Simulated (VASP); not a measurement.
# CoSi: structure and properties in VASP, part 5 of 6

Wanted: the relaxed cell of CoSi and its properties. The start is a cell from a database of measured crystal structures.

VASP 6.6.1; r2SCAN, spin-polarised from a ferromagnetic start; plane waves and PAW (Co, Si).

Still holding for the runs below: The k-mesh is coarse for a metal.

So far. Step 7 (Field gradients at the nuclei (r2SCAN)): The largest gradient, -24.66 V/Å², sits on Si5 and like sites; the stable nuclei of Si have no quadrupole moment in their ground state, so NMR and NQR don't see it. Step 8 (Volume scan with r2SCAN): The pressure here is 17.93 GPa.

The database entry behind the starting cell differs from later determinations by our own check (0.1 to 0.3 % short, probably kX units), so it need not match the best structure at ambient conditions.

## Step 9: Volume scan with r2SCAN (run 2)

Contents of INCAR:

```
SYSTEM = CoSi
PREC = Accurate
ENCUT = 400
EDIFF = 1E-06
NELM = 100
ISMEAR = 0
SIGMA = 0.05
LREAL = .FALSE.
ALGO = Normal
METAGGA = R2SCAN
LASPH = .TRUE.
NBANDS = 43
ISPIN = 2
MAGMOM = 2 2 2 2 0 0 0 0
LMAXMIX = 4
LORBIT = 11
LWAVE = .FALSE.
LCHARG = .FALSE.
KPAR = 4
ISIF = 2
```

Contents of POSCAR:

```
CoSi
1.0
    4.3226999656      0.0000000000      0.0000000000
    0.0000000000      4.3226999656      0.0000000000
    0.0000000000      0.0000000000      4.3226999656
Co Si
4 4
Direct
    0.1457834734      0.1457834734      0.1457834734
    0.3542165266      0.8542165266      0.6457834734
    0.6457834734      0.3542165266      0.8542165266
    0.8542165266      0.6457834734      0.3542165266
    0.8436127165      0.8436127165      0.8436127165
    0.6563872835      0.1563872835      0.3436127165
    0.3436127165      0.6563872835      0.1563872835
    0.1563872835      0.3436127165      0.6563872835
```

Contents of KPOINTS:

```
Automatic mesh
0
Gamma
5 5 5
0 0 0
```

PAW data sets: Co and Si (PBE family, release 64).

On the command line:

```console
> mpirun -np 4 vasp_std
```

The log of the run:

```text
[... set-up lines as in an earlier step ...]
 entering main loop
       N       E                     dE             d eps       ncg     rms          rms(c)
DAV:   1     0.289868796305E+03    0.28987E+03   -0.18294E+04  1892   0.119E+03
DAV:   2    -0.743466258556E+02   -0.36422E+03   -0.33685E+03  1898   0.299E+02
DAV:   3    -0.102022036998E+03   -0.27675E+02   -0.26030E+02  2055   0.985E+01
DAV:   4    -0.102812556953E+03   -0.79052E+00   -0.78456E+00  2280   0.163E+01
DAV:   5    -0.102840446908E+03   -0.27890E-01   -0.27876E-01  2469   0.272E+00    0.354E+01
DAV:   6    -0.102885319584E+03   -0.44873E-01   -0.74961E+01  2178   0.127E+02    0.289E+01
DAV:   7    -0.914547660848E+02    0.11431E+02   -0.31316E+01  2186   0.850E+01    0.921E+00
DAV:   8    -0.919281507212E+02   -0.47338E+00   -0.26359E+00  2608   0.987E+00    0.496E+00
DAV:   9    -0.918359910041E+02    0.92160E-01   -0.27695E-01  2319   0.639E+00    0.210E+00
DAV:  10    -0.918373575465E+02   -0.13665E-02   -0.55707E-02  2656   0.226E+00    0.700E-01
DAV:  11    -0.918373538265E+02    0.37200E-05   -0.52065E-03  2832   0.854E-01    0.321E-01
DAV:  12    -0.918379205276E+02   -0.56670E-03   -0.12657E-03  2615   0.442E-01    0.172E-01
DAV:  13    -0.918379200415E+02    0.48607E-06   -0.37260E-04  2698   0.190E-01    0.689E-02
DAV:  14    -0.918379753711E+02   -0.55330E-04   -0.94893E-05  2223   0.112E-01    0.268E-02
DAV:  15    -0.918379803589E+02   -0.49878E-05   -0.77066E-06  2426   0.271E-02    0.816E-03
DAV:  16    -0.918379808437E+02   -0.48482E-06   -0.11093E-06  1102   0.933E-03
   1 F= -.91837981E+02 E0= -.91837585E+02  d E =-.792537E-03  mag=    -0.0001
```

Run time: 66 s. Hardware: 4 MPI ranks of Intel Xeon Platinum 8375C at 2.90GHz (Ice Lake), shared host; peak memory 0.77 GiB.

From OUTCAR (step 9):

```text
   ENCUT  =  400.0 eV  29.40 Ry    5.42 a.u.   7.05  7.05  7.05*2*pi/ulx,y,z

   NELECT =      52.0000    total number of electrons

 E-fermi :  13.2206

 spin component 1
 k-point     1 :       0.0000    0.0000    0.0000
  band No.  band energies     occupation
    ...
     23      12.2741      1.00000
     24      12.2741      1.00000
     25      13.2077      0.64251
     26      13.2077      0.64251
     27      13.2077      0.64251
     28      16.2670      0.00000
     29      16.2670      0.00000
     30      16.2670      0.00000
     31      16.4893      0.00000
     32      16.4893      0.00000
    ...

 k-point     2 :       0.2000    0.0000    0.0000
  band No.  band energies     occupation
    ...
     22      12.1957      1.00000
     23      12.2910      1.00000
     24      12.4072      1.00000
     25      12.8846      1.00000
     26      13.0789      0.99997
     27      13.8378      0.00000
     28      15.3983      0.00000
     29      15.4324      0.00000
     30      15.6809      0.00000
     31      16.0256      0.00000
    ...

  Total        5.6719083      5.6719083      5.6719083      0.0000000     -0.0000000      0.0000000
  in kB      112.5056937    112.5056937    112.5056937      0.0000000     -0.0000000      0.0000000
  external PRESSURE =     112.5056937 kB  Pullay stress =       0.0000000 kB

 POSITION                                       TOTAL-FORCE (eV/Angst)
 -----------------------------------------------------------------------------------
      0.63018      0.63018      0.63018         0.055576      0.055576      0.055576
      1.53117      3.69252      2.79153        -0.055576     -0.055576      0.055576
      2.79153      1.53117      3.69252         0.055576     -0.055576     -0.055576
      3.69252      2.79153      1.53117        -0.055576      0.055576     -0.055576
      3.64668      3.64668      3.64668         0.036394      0.036394      0.036394
      2.83737      0.67602      1.48533        -0.036394     -0.036394      0.036394
      1.48533      2.83737      0.67602         0.036394     -0.036394     -0.036394
      0.67602      1.48533      2.83737        -0.036394      0.036394     -0.036394
 -----------------------------------------------------------------------------------
    total drift:                                0.000000      0.000001      0.000000

  FREE ENERGIE OF THE ION-ELECTRON SYSTEM (eV)
  ---------------------------------------------------
  free  energy   TOTEN  =       -91.8379808437 eV

  energy  without entropy=      -91.8371883069  energy(sigma->0) =      -91.83758458

[... 6 parts as in an earlier step ...]

[... 16 further parts left out ...]
```

Numbers from this step:

```yaml
free_energy_toten: -91.8380 eV
energy_at_zero_smearing: -91.8376 eV
fermi_energy: 13.22 eV
pressure: 11.25 GPa
```

Force by atom:

```tsv
atom	x (eV/Å)	y (eV/Å)	z (eV/Å)	size
Co1	0.0556	0.0556	0.0556	0.0963
Co2	-0.0556	-0.0556	0.0556	0.0963
Co3	0.0556	-0.0556	-0.0556	0.0963
Co4	-0.0556	0.0556	-0.0556	0.0963
Si5	0.0364	0.0364	0.0364	0.0630
Si6	-0.0364	-0.0364	0.0364	0.0630
Si7	0.0364	-0.0364	-0.0364	0.0630
Si8	-0.0364	0.0364	-0.0364	0.0630
```

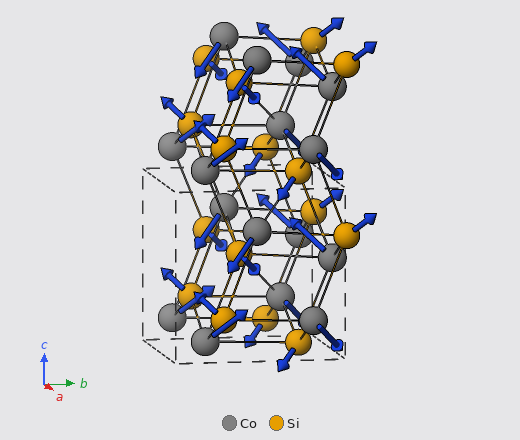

Force as arrows, the longest 0.0963 eV/Å. 2×1×2 cells are drawn.

The pressure falls from 17.93 to 11.25 GPa.

## Step 10: Volume scan with r2SCAN (run 3)

INCAR is that of step 9.

Edit POSCAR of step 9 so:

```diff
@@ -2,5 +2,5 @@
 1.0
-    4.3226999656      0.0000000000      0.0000000000
-    0.0000000000      4.3226999656      0.0000000000
-    0.0000000000      0.0000000000      4.3226999656
+    4.3525126315      0.0000000000      0.0000000000
+    0.0000000000      4.3525126315      0.0000000000
+    0.0000000000      0.0000000000      4.3525126315
 Co Si
```

KPOINTS is that of step 9.

On the command line:

```console
> mpirun -np 4 vasp_std
```

The log of the run:

```text
[... set-up lines as in an earlier step ...]
 entering main loop
       N       E                     dE             d eps       ncg     rms          rms(c)
DAV:   1     0.291469597808E+03    0.29147E+03   -0.18279E+04  1892   0.119E+03
DAV:   2    -0.734528221332E+02   -0.36492E+03   -0.33763E+03  1898   0.300E+02
DAV:   3    -0.102202375978E+03   -0.28750E+02   -0.26972E+02  2115   0.994E+01
DAV:   4    -0.103040598085E+03   -0.83822E+00   -0.83285E+00  2264   0.166E+01
[...]
DAV:  15    -0.919293695422E+02   -0.79761E-05   -0.79185E-06  2277   0.232E-02    0.904E-03
DAV:  16    -0.919293709119E+02   -0.13697E-05   -0.11328E-06  1105   0.104E-02    0.286E-03
DAV:  17    -0.919293709972E+02   -0.85297E-07   -0.37794E-07  1090   0.423E-03
   1 F= -.91929371E+02 E0= -.91928957E+02  d E =-.827884E-03  mag=    -0.0001
```

It took 58 s on 4 MPI ranks; peak memory 0.77 GiB; 3.8 min of CPU time.

Parts of OUTCAR (step 10):

```text
  Total        2.7184969      2.7184969      2.7184969     -0.0000000      0.0000000      0.0000000
  in kB       52.8225433     52.8225433     52.8225433     -0.0000000      0.0000000      0.0000000
  external PRESSURE =      52.8225433 kB  Pullay stress =       0.0000000 kB

 POSITION                                       TOTAL-FORCE (eV/Angst)
 -----------------------------------------------------------------------------------
      0.63452      0.63452      0.63452         0.026789      0.026789      0.026789
      1.54173      3.71799      2.81078        -0.026789     -0.026789      0.026789
      2.81078      1.54173      3.71799         0.026789     -0.026789     -0.026789
      3.71799      2.81078      1.54173        -0.026789      0.026789     -0.026789
      3.67184      3.67184      3.67184         0.019749      0.019749      0.019749
      2.85693      0.68068      1.49558        -0.019749     -0.019749      0.019749
      1.49558      2.85693      0.68068         0.019749     -0.019749     -0.019749
      0.68068      1.49558      2.85693        -0.019749      0.019749     -0.019749
 -----------------------------------------------------------------------------------
    total drift:                                0.000001      0.000001      0.000000

  FREE ENERGIE OF THE ION-ELECTRON SYSTEM (eV)
  ---------------------------------------------------
  free  energy   TOTEN  =       -91.9293709972 eV

  energy  without entropy=      -91.9285431133  energy(sigma->0) =      -91.92895706

[... 2 parts as in an earlier step ...]

[... 2 further parts left out ...]
[key lines of the parts left out:]
E-fermi :  12.8810
```

The pressure falls from 11.25 to 5.28 GPa.

The run ends at a pressure of 5.28 GPa, with forces up to 0.046 eV/Å.

## Step 11: Volume scan with r2SCAN (run 4)

INCAR is that of step 10.

Edit POSCAR of step 10 so:

```diff
@@ -2,5 +2,5 @@
 1.0
-    4.3525126315      0.0000000000      0.0000000000
-    0.0000000000      4.3525126315      0.0000000000
-    0.0000000000      0.0000000000      4.3525126315
+    4.3819223928      0.0000000000      0.0000000000
+    0.0000000000      4.3819223928      0.0000000000
+    0.0000000000      0.0000000000      4.3819223928
 Co Si
```

KPOINTS is that of step 10.

On the command line:

```console
> mpirun -np 4 vasp_std
```

The log of the run:

```text
[... set-up lines as in an earlier step ...]
 entering main loop
       N       E                     dE             d eps       ncg     rms          rms(c)
[... 17 cycles as in an earlier step ...]
   1 F= -.91960856E+02 E0= -.91960421E+02  d E =-.869183E-03  mag=    -0.0001
```

The job ended after 80 s (4 MPI ranks; peak memory 0.84 GiB).

From OUTCAR (step 11):

```text
[... 7 parts as in an earlier step ...]

[... 1 further part left out ...]
[key lines of the parts left out:]
E-fermi :  12.5544
```

The pressure falls from 5.28 to -0.07 GPa, so it vanishes between these two volumes.

## Step 12: Volume scan with r2SCAN (run 5)

INCAR is that of step 11.

Edit POSCAR of step 11 so:

```diff
@@ -2,5 +2,5 @@
 1.0
-    4.3819223928      0.0000000000      0.0000000000
-    0.0000000000      4.3819223928      0.0000000000
-    0.0000000000      0.0000000000      4.3819223928
+    4.4109425921      0.0000000000      0.0000000000
+    0.0000000000      4.4109425921      0.0000000000
+    0.0000000000      0.0000000000      4.4109425921
 Co Si
```

KPOINTS is that of step 11.

On the command line:

```console
> mpirun -np 4 vasp_std
```

The log of the run:

```text
[... set-up lines as in an earlier step ...]
 entering main loop
       N       E                     dE             d eps       ncg     rms          rms(c)
DAV:   1     0.285649734544E+03    0.28565E+03   -0.18408E+04  1892   0.118E+03
DAV:   2    -0.749827831177E+02   -0.36063E+03   -0.33477E+03  1901   0.296E+02
DAV:   3    -0.102557885251E+03   -0.27575E+02   -0.25812E+02  2109   0.972E+01
DAV:   4    -0.103337531093E+03   -0.77965E+00   -0.77479E+00  2247   0.160E+01
[...]
DAV:  15    -0.919393732509E+02   -0.12165E-04   -0.11043E-05  2175   0.246E-02    0.100E-02
DAV:  16    -0.919393750640E+02   -0.18131E-05   -0.21598E-06  1520   0.114E-02    0.309E-03
DAV:  17    -0.919393754864E+02   -0.42246E-06   -0.32126E-07  1090   0.415E-03
   1 F= -.91939375E+02 E0= -.91938917E+02  d E =-.917735E-03  mag=    -0.0001
```

Elapsed: 75 s, on 4 MPI ranks; peak memory 0.85 GiB.

Parts of OUTCAR (step 12):

```text
  Total       -2.5965389     -2.5965389     -2.5965389     -0.0000000     -0.0000000      0.0000000
  in kB      -48.4742618    -48.4742618    -48.4742618     -0.0000000     -0.0000000      0.0000000
  external PRESSURE =     -48.4742618 kB  Pullay stress =       0.0000000 kB

 POSITION                                       TOTAL-FORCE (eV/Angst)
 -----------------------------------------------------------------------------------
      0.64304      0.64304      0.64304        -0.024651     -0.024651     -0.024651
      1.56243      3.76790      2.84851         0.024651      0.024651     -0.024651
      2.84851      1.56243      3.76790        -0.024651      0.024651      0.024651
      3.76790      2.84851      1.56243         0.024651     -0.024651      0.024651
      3.72113      3.72113      3.72113        -0.009938     -0.009938     -0.009938
      2.89529      0.68982      1.51566         0.009938      0.009938     -0.009938
      1.51566      2.89529      0.68982        -0.009938      0.009938      0.009938
      0.68982      1.51566      2.89529         0.009938     -0.009938      0.009938
 -----------------------------------------------------------------------------------
    total drift:                                0.000000      0.000000      0.000000

  FREE ENERGIE OF THE ION-ELECTRON SYSTEM (eV)
  ---------------------------------------------------
  free  energy   TOTEN  =       -91.9393754864 eV

  energy  without entropy=      -91.9384577514  energy(sigma->0) =      -91.93891662

 magnetization (x)
# of ion       s       p       d       tot
------------------------------------------
    1        0.000   0.000  -0.000  -0.000
    2        0.000   0.000  -0.000  -0.000
    3        0.000   0.000  -0.000  -0.000
    4        0.000   0.000  -0.000  -0.000
    5       -0.000   0.000   0.000   0.000
    6       -0.000   0.000   0.000   0.000
    7       -0.000   0.000   0.000   0.000
    8       -0.000   0.000   0.000   0.000
--------------------------------------------------
tot          0.000   0.000  -0.000  -0.000

[... 1 part as in an earlier step ...]

[... 2 further parts left out ...]
[key lines of the parts left out:]
E-fermi :  12.2400
```

The pressure falls from -0.07 to -4.85 GPa.

The run ends at a pressure of -4.85 GPa, with forces up to 0.043 eV/Å.

## Step 13: Volume scan with r2SCAN (run 6)

INCAR is that of step 12.

Edit POSCAR of step 12 so:

```diff
@@ -2,5 +2,5 @@
 1.0
-    4.4109425921      0.0000000000      0.0000000000
-    0.0000000000      4.4109425921      0.0000000000
-    0.0000000000      0.0000000000      4.4109425921
+    4.4395858791      0.0000000000      0.0000000000
+    0.0000000000      4.4395858791      0.0000000000
+    0.0000000000      0.0000000000      4.4395858791
 Co Si
```

KPOINTS is that of step 12.

On the command line:

```console
> mpirun -np 4 vasp_std
```

The log of the run:

```text
[... set-up lines as in an earlier step ...]
 entering main loop
       N       E                     dE             d eps       ncg     rms          rms(c)
DAV:   1     0.283284083246E+03    0.28328E+03   -0.18333E+04  1892   0.117E+03
DAV:   2    -0.750090180776E+02   -0.35829E+03   -0.33249E+03  1904   0.294E+02
DAV:   3    -0.102602259424E+03   -0.27593E+02   -0.25783E+02  2114   0.968E+01
DAV:   4    -0.103409303756E+03   -0.80704E+00   -0.80107E+00  2250   0.161E+01
[...]
DAV:  15    -0.918703910477E+02   -0.99213E-05   -0.74016E-06  2017   0.207E-02    0.985E-03
DAV:  16    -0.918703932513E+02   -0.22036E-05   -0.28534E-06  1616   0.199E-02    0.465E-03
DAV:  17    -0.918703936700E+02   -0.41865E-06   -0.45307E-07  1090   0.472E-03
   1 F= -.91870394E+02 E0= -.91869907E+02  d E =-.973819E-03  mag=    -0.0000
```

Elapsed: 75 s, on 4 MPI ranks; peak memory 0.85 GiB; 4.9 min of CPU time.

From OUTCAR (step 13):

```text
  Total       -4.9741618     -4.9741618     -4.9741618     -0.0000000     -0.0000000      0.0000000
  in kB      -91.0758227    -91.0758227    -91.0758227     -0.0000000     -0.0000000      0.0000000
  external PRESSURE =     -91.0758227 kB  Pullay stress =       0.0000000 kB

 POSITION                                       TOTAL-FORCE (eV/Angst)
 -----------------------------------------------------------------------------------
      0.64722      0.64722      0.64722        -0.048071     -0.048071     -0.048071
      1.57257      3.79237      2.86701         0.048071      0.048071     -0.048071
      2.86701      1.57257      3.79237        -0.048071      0.048071      0.048071
      3.79237      2.86701      1.57257         0.048071     -0.048071      0.048071
      3.74529      3.74529      3.74529        -0.023502     -0.023502     -0.023502
      2.91409      0.69429      1.52550         0.023502      0.023502     -0.023502
      1.52550      2.91409      0.69429        -0.023502      0.023502      0.023502
      0.69429      1.52550      2.91409         0.023502     -0.023502      0.023502
 -----------------------------------------------------------------------------------
    total drift:                                0.000000      0.000001      0.000000

  FREE ENERGIE OF THE ION-ELECTRON SYSTEM (eV)
  ---------------------------------------------------
  free  energy   TOTEN  =       -91.8703936700 eV

  energy  without entropy=      -91.8694198509  energy(sigma->0) =      -91.86990676

 magnetization (x)
# of ion       s       p       d       tot
------------------------------------------
    1        0.000   0.000   0.000   0.000
    2        0.000   0.000   0.000   0.000
    3        0.000   0.000   0.000   0.000
    4        0.000   0.000   0.000   0.000
    5       -0.000  -0.000   0.000  -0.000
    6       -0.000  -0.000   0.000  -0.000
    7       -0.000  -0.000   0.000  -0.000
    8       -0.000  -0.000   0.000  -0.000
--------------------------------------------------
tot         -0.000  -0.000   0.000   0.000

[... 1 part as in an earlier step ...]

[... 2 further parts left out ...]
[key lines of the parts left out:]
E-fermi :  11.9370
```

The pressure falls from -4.85 to -9.11 GPa.

The run ends at a pressure of -9.11 GPa, with forces up to 0.083 eV/Å.

## Step 14: Volume scan with r2SCAN (run 7)

A prediction first. A parabola through the 6 pressures of evenly scaled cells so far, P = -0.08 -253.5 t +604 t² GPa with t = ln(V/V₁) and V₁ the volume at scale 1, gives -12.80 GPa at t = +0.0583.

INCAR is that of step 13.

Edit POSCAR of step 13 so:

```diff
@@ -2,5 +2,5 @@
 1.0
-    4.4395858791      0.0000000000      0.0000000000
-    0.0000000000      4.4395858791      0.0000000000
-    0.0000000000      0.0000000000      4.4395858791
+    4.4678642586      0.0000000000      0.0000000000
+    0.0000000000      4.4678642586      0.0000000000
+    0.0000000000      0.0000000000      4.4678642586
 Co Si
```

KPOINTS is that of step 13.

On the command line:

```console
> mpirun -np 4 vasp_std
```

The log of the run:

```text
[... set-up lines as in an earlier step ...]
 entering main loop
       N       E                     dE             d eps       ncg     rms          rms(c)
DAV:   1     0.277403723203E+03    0.27740E+03   -0.18216E+04  1892   0.116E+03
DAV:   2    -0.761823014400E+02   -0.35359E+03   -0.32789E+03  1895   0.291E+02
DAV:   3    -0.102658106057E+03   -0.26476E+02   -0.24760E+02  2140   0.950E+01
DAV:   4    -0.103438713718E+03   -0.78061E+00   -0.77492E+00  2280   0.157E+01
[...]
DAV:  15    -0.917587107853E+02   -0.78737E-05   -0.12889E-05  2107   0.299E-02    0.856E-03
DAV:  16    -0.917587131001E+02   -0.23149E-05   -0.17259E-06  1407   0.115E-02    0.380E-03
DAV:  17    -0.917587135175E+02   -0.41739E-06   -0.35795E-07  1078   0.519E-03
   1 F= -.91758714E+02 E0= -.91758195E+02  d E =-.103784E-02  mag=    -0.0000
```

Elapsed: 84 s, on 4 MPI ranks; peak memory 0.84 GiB; 5.5 min of CPU time.

Parts of OUTCAR (step 14):

```text
  Total       -7.1935332     -7.1935332     -7.1935332      0.0000000     -0.0000000      0.0000000
  in kB     -129.2268994   -129.2268994   -129.2268994      0.0000000     -0.0000000      0.0000000
  external PRESSURE =    -129.2268994 kB  Pullay stress =       0.0000000 kB

 POSITION                                       TOTAL-FORCE (eV/Angst)
 -----------------------------------------------------------------------------------
      0.65134      0.65134      0.65134        -0.069609     -0.069609     -0.069609
      1.58259      3.81652      2.88527         0.069609      0.069609     -0.069609
      2.88527      1.58259      3.81652        -0.069609      0.069609      0.069609
      3.81652      2.88527      1.58259         0.069609     -0.069609      0.069609
      3.76915      3.76915      3.76915        -0.036429     -0.036429     -0.036429
      2.93265      0.69872      1.53521         0.036429      0.036429     -0.036429
      1.53521      2.93265      0.69872        -0.036429      0.036429      0.036429
      0.69872      1.53521      2.93265         0.036429     -0.036429      0.036429
 -----------------------------------------------------------------------------------
    total drift:                               -0.000000      0.000001     -0.000000

  FREE ENERGIE OF THE ION-ELECTRON SYSTEM (eV)
  ---------------------------------------------------
  free  energy   TOTEN  =       -91.7587135175 eV

  energy  without entropy=      -91.7576756748  energy(sigma->0) =      -91.75819460

[... 2 parts as in an earlier step ...]

[... 2 further parts left out ...]
[key lines of the parts left out:]
E-fermi :  11.6448
```

The pressure falls from -9.11 to -12.92 GPa. The parabola predicted -12.80 GPa, +0.12 GPa off.

(Part 5 of 6 ends here.)

[Lines on the potential files, build, host, timing and source positions are cut from VASP's logs without a mark.]

[Logs are printed without paths, hosts, clocks, repeated set-up lines and the standing remarks that a program may print on its own settings, such as how far it seeks lower states.]

[Hosts, paths, dates, database ids (printed as entryN), source tags and the programs' standing remarks are cut or masked in the printed files.]

[A measured line is paired with the nearest computed mode of its activity, which favours agreement.]

[In band tables of VASP the shares of atoms and orbitals are scaled to a sum of 1 inside the atoms' spheres.]
